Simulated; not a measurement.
## V_K (0) in a 40-atom cell of KZnF3 (Pm-3m)

Wanted: the geometry of V_K at charge 0 in KZnF3 (Pm-3m), and the states that it brings. We take a cell of 40 host atoms with 1 K taken out.

Method: plane-wave PAW DFT, PBEsol; relaxation and single points of a defect supercell.

## (1) The structure

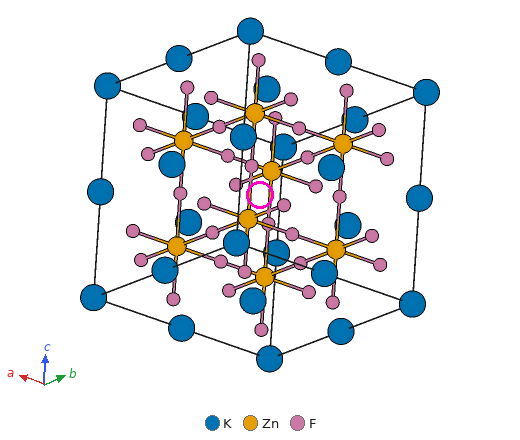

Start, viewed from a free direction; potassium blue, zinc orange, fluorine pink. A ring marks the centre wherever it is empty. Some periodic images of atoms are drawn too.

The cell holds 39 atoms: 7 K, 8 Zn and 24 F. Cell: a = 8.104 Å, b = 8.104 Å, c = 8.104 Å, α = 90.0°, β = 90.0°, γ = 90.0°. It derives from KZnF3 (space group Pm-3m). Nearest the centre at fractional (0.500, 0.500, 0.500): F14 at 2.87 Å, F10 at 2.87 Å, F19 at 2.87 Å, F30 at 2.87 Å, F28 at 2.87 Å, F23 at 2.87 Å, F20 at 2.87 Å, F33 at 2.87 Å.

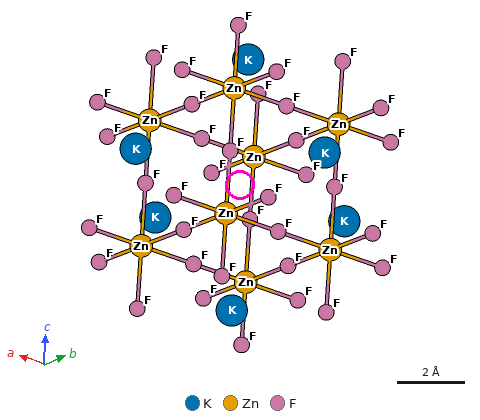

The atoms within 5 Å of the centre. A ring marks the centre wherever it is empty.

As a file:

```xyz
39
Lattice="8.1038 0.0000 0.0000 0.0000 8.1038 0.0000 0.0000 0.0000 8.1038" Properties=species:S:1:pos:R:3 pbc="T T T"
K     0.0000    0.0000    0.0000
Zn    2.0260    2.0260    2.0260
F     0.0000    2.0260    2.0260
F     2.0260    0.0000    2.0260
F     2.0260    2.0260    0.0000
K     0.0000    0.0000    4.0519
Zn    2.0260    2.0260    6.0779
F     0.0000    2.0260    6.0779
F     2.0260    0.0000    6.0779
F     2.0260    2.0260    4.0519
K     0.0000    4.0519    0.0000
Zn    2.0260    6.0779    2.0260
F     0.0000    6.0779    2.0260
F     2.0260    4.0519    2.0260
F     2.0260    6.0779    0.0000
K     0.0000    4.0519    4.0519
Zn    2.0260    6.0779    6.0779
F     0.0000    6.0779    6.0779
F     2.0260    4.0519    6.0779
F     2.0260    6.0779    4.0519
K     4.0519    0.0000    0.0000
Zn    6.0779    2.0260    2.0260
F     4.0519    2.0260    2.0260
F     6.0779    0.0000    2.0260
F     6.0779    2.0260    0.0000
K     4.0519    0.0000    4.0519
Zn    6.0779    2.0260    6.0779
F     4.0519    2.0260    6.0779
F     6.0779    0.0000    6.0779
F     6.0779    2.0260    4.0519
K     4.0519    4.0519    0.0000
Zn    6.0779    6.0779    2.0260
F     4.0519    6.0779    2.0260
F     6.0779    4.0519    2.0260
F     6.0779    6.0779    0.0000
Zn    6.0779    6.0779    6.0779
F     4.0519    6.0779    6.0779
F     6.0779    4.0519    6.0779
F     6.0779    6.0779    4.0519
```

Known beforehand: the electronic dielectric constant, 2.43, and the static one, 9.94, computed on the host (DFPT, PBEsol).

The cell's shortest repeat is 8.1 Å.

Spin is on, and the cell's moment is fixed at 1 μB.

## (2) Relaxing the atoms, PBEsol

Each atom starts 0.05 Å or so off its site in a random direction: a symmetric start keeps its symmetry, and would miss off-centre moves and Jahn–Teller distortions. Forces are taken at the zone centre alone. The electron count is odd, so at least one spin is unpaired; this run locks the moment at 1 μB.

File q0_M1.relax/input.yaml:

```yaml
crystal:
  lattice:
    - [4.0519145, 0.0, 0.0]
    - [0.0, 4.0519145, 0.0]
    - [0.0, 0.0, 4.0519145]
  atoms:
    - { symbol: K, position: [0.0, 0.0, 0.0] }
    - { symbol: Zn, position: [0.5, 0.5, 0.5] }
    - { symbol: F, position: [0.0, 0.5, 0.5] }
    - { symbol: F, position: [0.5, 0.0, 0.5] }
    - { symbol: F, position: [0.5, 0.5, 0.0] }
  supercell: [2, 2, 2]
  defects: [{ vacancy: 35 }]
basis:
  ecutwfc: 420
  xc_grid: 2
hamiltonian:
  xc: pbesol
kpoints:
  mp_grid: { grid: [1, 1, 1] }
magnetization:
  spin_polarized: true
  initial_magnetization: 1
  spin_locking: { lock_magnetization: hard }
scf:
  occupations: { method: fixed }
  max_iter: 60
output:
  forces: true
  charged_corrections: { epsilon: 2.43, static_epsilon: 9.94 }
relax:
  f_tol: 0.02
  max_steps: 80
  random_displacement: { amplitude: 0.05, seed: 5016 }
checkpoint:
  write: "../q0_M1.relax.run"
  compress: false
  write_wavefunctions: true
  write_every: 100000
```

Command:

```console
dft run input.yaml --threads 2 --pin off --max-ram 3768MiB --backend cpu --events-out ev --progress --plain --runs-dir out
```

Numbers of over 12 decimals in the logs are rounded to 6 here.

Output:

```text
[... repeated set-up lines and file paths are left out, and long positions are rounded to six places ...]
Engine: dft, aarch64-unknown-linux-gnu
Pseudopotentials: kind: paw
Pseudopotential: K, paw, valence charge 9, recommended cutoff 420 eV (normal), K.paw
Pseudopotential: Zn, paw, valence charge 12, recommended cutoff 420 eV (normal), Zn.paw
Pseudopotential: F, paw, valence charge 7, recommended cutoff 420 eV (normal), F.paw
Functional definition: PBEsol
  exchange = pbesol_x
  correlation = pbesol_c
Crystal: 39 atoms, lattice volume = 532.195 Å³
Basis set: ecut = 420 eV, 10395 PW (Γ), exchange–correlation on 120×120×120 points (8 copies of the dense FFT grid, shifted against one another)
Bands: 203, of which v1, the nominal top of the filled ones, is band 164 counted from 1 (163 counted from 0)
Symmetry: 1 space group operations
k-points: 1
Non-local potential: K, projectors of the file, l = 0: 3, l = 1: 2, l = 2: 2
Non-local potential: Zn, projectors of the file, l = 0: 2, l = 1: 2, l = 2: 3, l = 3: 1
Non-local potential: F, projectors of the file, l = 0: 2, l = 1: 2, l = 2: 1
PAW form: soft (Blöchl's): semilocal exchange-correlation on the pseudo side does not see the compensation charge
PAW frozen core: K, regenerated for the run's functional, and the local potential with it (the file was generated under x = pbe(κ = 0.804, μ = 0.219515), c = pbe(β = 0.066725))
PAW frozen core: Zn, regenerated for the run's functional, and the local potential with it (the file was generated under x = pbe(κ = 0.804, μ = 0.219515), c = pbe(β = 0.066725))
PAW frozen core: F, regenerated for the run's functional, and the local potential with it (the file was generated under x = pbe(κ = 0.804, μ = 0.219515), c = pbe(β = 0.066725))
PAW one-centre angular grid: K, 110 points (default); XC on 64 Gauss nodes
PAW one-centre angular grid: Zn, 590 points (default); XC on 64 Gauss nodes
PAW one-centre angular grid: F, 110 points (default); XC on 64 Gauss nodes
Initial density: superposition of atomic densities (chi_scale 0.1, normalization cell, long waves kept (reshape's long-wave potential 0.32 eV rms))
Starting moments: Σ|m| = 1 μB on 39 of 39 sites
Initial wavefunctions: pseudopotential atomic-orbital guess
Functional: x = pbesol(κ = 0.804, μ = 0.123457), c = pbesol(β = 0.046)
SCF iter   1: F=—  HF=-56146.766655 eV  |F-HF|=—  |Δ(HF+E_count)|=         —  Δρ=9.59e-2 (↑8.99e-2 ↓9.59e-2)  dr2=1.39e2  dr2_m=5.38e-1  M=1.000 μB ∫|m|=1.070 μB  β_m=0.30  ethr=3.10e-3  ⟨swp⟩=5.0  Hψ=1352  notcnv=0  defer=70
preconditioner: auto → Resta (q_TF=auto, 2.516 Å⁻¹)  ε∞=4.2  [insulator: Δε(μ)=0.094 eV  Ē_g=16.004 eV  n_scr=146 (ndim 8)  ℏωp=28.5 eV  f_vac=0.046  ε∞_Penn≈4.2]
spin=Collinear: Resta preconditioning applied to the charge; magnetization (m = ρ↑ − ρ↓) channel mixes plain (no charge-response kernel on spin).
[...]
SCF iter   7: F=—  HF=-56099.520301 eV  |F-HF|=—  |Δ(HF+E_count)|=   3.05e-2  Δρ=1.47e-2 (↑2.79e-3 ↓1.47e-2)  dr2=1.56e0  dr2_m=2.47e-1  M=1.000 μB ∫|m|=1.175 μB  β_m=0.43  ethr=3.52e-4  ⟨swp⟩=3.0  Hψ=539  notcnv=0  defer=74
SCF iter   8: F=—  HF=-56099.464871 eV  |F-HF|=—  |Δ(HF+E_count)|=   5.54e-2  Δρ=9.67e-3 (↑3.01e-3 ↓9.67e-3)  dr2=6.60e-1  dr2_m=7.71e-2  M=1.000 μB ∫|m|=1.143 μB  β_m=0.36  ethr=3.52e-4  ⟨swp⟩=3.5  Hψ=455  notcnv=0  defer=74
SCF iter   9: F=—  HF=-56099.422748 eV  |F-HF|=—  |Δ(HF+E_count)|=   4.21e-2  Δρ=1.28e-2 (↑1.58e-3 ↓1.28e-2)  dr2=1.09e0  dr2_m=1.85e-1  M=1.000 μB ∫|m|=1.159 μB  β_m=0.31  ethr=2.02e-4  ⟨swp⟩=2.0  Hψ=391  notcnv=0  defer=75
SCF iter  10: F=—  HF=-56099.418326 eV  |F-HF|=—  |Δ(HF+E_count)|=   4.42e-3  Δρ=1.36e-2 (↑1.08e-3 ↓1.36e-2)  dr2=1.25e0  dr2_m=2.20e-1  M=1.000 μB ∫|m|=1.178 μB  β_m=0.26  ethr=2.02e-4  ⟨swp⟩=2.5  Hψ=340  notcnv=0  defer=75
[...]
SCF iter  51: F=—  HF=-56099.363723 eV  |F-HF|=—  |Δ(HF+E_count)|=   2.11e-3  Δρ=8.31e-3 (↑2.28e-4 ↓8.31e-3)  dr2=4.48e-1  dr2_m=8.43e-2  M=1.000 μB ∫|m|=1.142 μB  β_m=0.01  ethr=2.92e-5  ⟨swp⟩=1.0  Hψ=336  notcnv=0  defer=70
SCF iter  52: F=—  HF=-56099.362762 eV  |F-HF|=—  |Δ(HF+E_count)|=   9.61e-4  Δρ=7.41e-3 (↑2.30e-4 ↓7.41e-3)  dr2=3.42e-1  dr2_m=6.73e-2  M=1.000 μB ∫|m|=1.147 μB  β_m=0.01  ethr=2.92e-5  ⟨swp⟩=1.0  Hψ=336  notcnv=0  defer=70
SCF iter  53: F=—  HF=-56099.363753 eV  |F-HF|=—  |Δ(HF+E_count)|=   9.91e-4  Δρ=8.62e-3 (↑2.57e-4 ↓8.62e-3)  dr2=4.98e-1  dr2_m=8.98e-2  M=1.000 μB ∫|m|=1.139 μB  β_m=0.00  ethr=2.92e-5  ⟨swp⟩=1.0  Hψ=336  notcnv=0  defer=70
SCF iter  54: F=-56099.057974 eV  HF=-56099.363038 eV  |F-HF|=3.05e-1  |Δ(HF+E_count)|=   7.15e-4  Δρ=7.30e-3 (↑2.38e-4 ↓7.30e-3)  dr2=3.30e-1  dr2_m=6.53e-2  M=1.000 μB ∫|m|=1.156 μB  β_m=0.00  ethr=2.92e-5  ⟨swp⟩=1.0  Hψ=336  notcnv=0  defer=70
SCF iter  55: F=-56099.055247 eV  HF=-56099.363482 eV  |F-HF|=3.08e-1  |Δ(HF+E_count)|=   4.44e-4  Δρ=7.34e-3 (↑2.38e-4 ↓7.34e-3)  dr2=3.34e-1  dr2_m=6.59e-2  M=1.000 μB ∫|m|=1.155 μB  β_m=0.01  ethr=2.92e-5  ⟨swp⟩=1.0  Hψ=336  notcnv=0  defer=70
SCF iter  56: F=-56098.875386 eV  HF=-56099.363352 eV  |F-HF|=4.88e-1  |Δ(HF+E_count)|=   1.30e-4  Δρ=8.82e-3 (↑2.46e-4 ↓8.82e-3)  dr2=5.23e-1  dr2_m=9.45e-2  M=1.000 μB ∫|m|=1.141 μB  β_m=0.02  ethr=2.92e-5  ⟨swp⟩=1.0  Hψ=336  notcnv=0  defer=70
SCF iter  57: F=-56098.874158 eV  HF=-56099.365763 eV  |F-HF|=4.92e-1  |Δ(HF+E_count)|=   2.41e-3  Δρ=8.99e-3 (↑2.57e-4 ↓8.99e-3)  dr2=5.27e-1  dr2_m=9.76e-2  M=1.000 μB ∫|m|=1.146 μB  β_m=0.07  ethr=2.92e-5  ⟨swp⟩=1.0  Hψ=336  notcnv=0  defer=70
SCF iter  58: F=-56098.663741 eV  HF=-56099.364827 eV  |F-HF|=7.01e-1  |Δ(HF+E_count)|=   9.36e-4  Δρ=1.07e-2 (↑2.39e-4 ↓1.07e-2)  dr2=7.50e-1  dr2_m=1.38e-1  M=1.000 μB ∫|m|=1.149 μB  β_m=0.11  ethr=2.92e-5  ⟨swp⟩=1.0  Hψ=750  notcnv=0
SCF iter  59: F=-56098.405633 eV  HF=-56099.372757 eV  |F-HF|=9.67e-1  |Δ(HF+E_count)|=   7.93e-3  Δρ=1.22e-2 (↑2.64e-4 ↓1.22e-2)  dr2=1.03e0  dr2_m=1.78e-1  M=1.000 μB ∫|m|=1.170 μB  β_m=0.09  ethr=2.92e-5  ⟨swp⟩=1.0  Hψ=750  notcnv=0
SCF iter  60: F=-56098.550247 eV  HF=-56099.367371 eV  |F-HF|=8.17e-1  |Δ(HF+E_count)|=   5.39e-3  Δρ=1.12e-2 (↑2.60e-4 ↓1.12e-2)  dr2=8.70e-1  dr2_m=1.53e-1  M=1.000 μB ∫|m|=1.160 μB  β_m=0.03  ethr=2.92e-5  ⟨swp⟩=1.0  Hψ=750  notcnv=0
Error: did not converge after 60 iterations: dr2 = 8.70e-1 (threshold 1.00e-5), under the density mixer `msr1`, which `scf.mixing.algorithm: auto` chose by the deck's other keys (a typed `msr1` with `scf.mixing.negative_modes: turned` turns such directions [...]
```

The job ended after 39 s (2 threads of Arm Neoverse V2, shared host; peak memory 0.85 GiB).

Reading the cycles: dr2 is the Hartree energy of the density residual (eV), the measure of convergence; HF is the Harris–Foulkes estimate of the energy, which meets the free energy F at convergence.

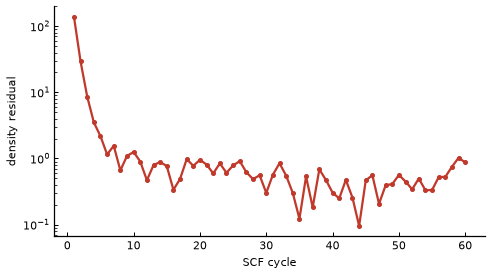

Residual by cycle in this run.

No converged result was reached; the numbers in the log don't describe the system.

After 60 cycles the residual stands at 0.87, against 0.57 at cycle 31 and a least value of 0.096. The cap of 60 cycles in the input ended the loop.

The program's message: “Error: did not converge after 60 iterations: dr2 = 8.70e-1 (threshold 1.00e-5), under the density mixer `msr1`, which `scf.mixing.algorithm: auto` chose by the deck's other keys (a typed `msr1` with ` …”

[end of part 1 of 3]

[Logs are printed without paths, hosts, clocks, repeated set-up lines and the standing remarks that a program may print on its own settings, such as how far it seeks lower states.]

[Hosts, paths, dates, database ids (printed as entryN), source tags and the programs' standing remarks are cut or masked in the printed files.]

[A defect's name tells the site on which it was built; relaxed atoms can leave that site.]

[For some hosts the program warned that the k-mesh of the response run may be too coarse for force constants and the static dielectric constant; such warnings are not shown here.]
